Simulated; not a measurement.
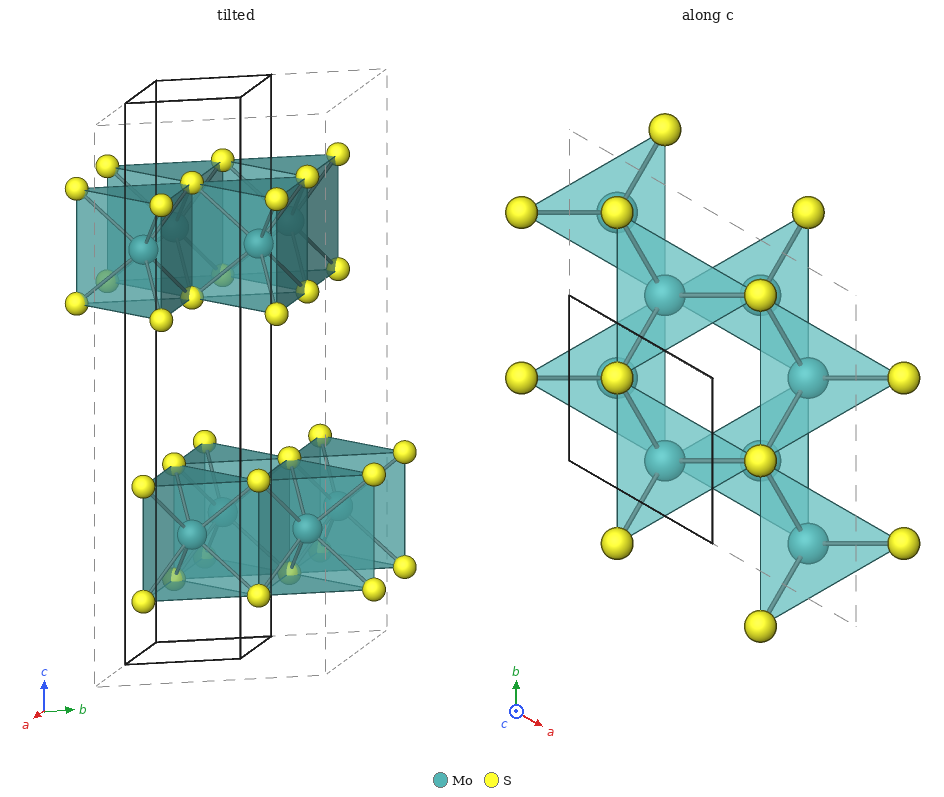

Drawn in the polyhedral manner and seen slightly off an axis and along the c axis. Shown are 2×2×1 repeats of the conventional unit cell, one of them outlined in solid lines. Some atoms of the next cells are drawn as well. Cell: a = 3.186 Å, b = 3.186 Å, c = 15.260 Å, α = 90.00°, β = 90.00°, γ = 120.00°.

- The stoichiometry is MoS2.
- It belongs to space group P-3m1 (No. 164) and has a primitive hexagonal lattice.
- The cell holds 6 atoms (2 Mo, 4 S), Z = 2.
- The polyhedra are MoS6 trigonal prisms; they share edges.
- The Mo atoms are each bonded to six S in a trigonal prismatic arrangement at about 2.4 Å. Each S atom is coordinated by three Mo in a trigonal pyramidal arrangement at about 2.4 Å. Not all metal-metal contacts are counted.
- The bonds build MoS2 layers parallel to (001).

The cell started as a structure as deposited in the Crystallography Open Database. The cell was then strained or its atoms displaced on purpose. It was run through an electronic-structure code as a DFT input.

Cost: the PBE single point behind this (6 atoms in its input) took 2.6 s (wall time) on 2 threads of virtual AMD Turin (Zen 5), with a peak memory of 0.48 GiB. The host was shared, so the time is rough. The program was a development build.
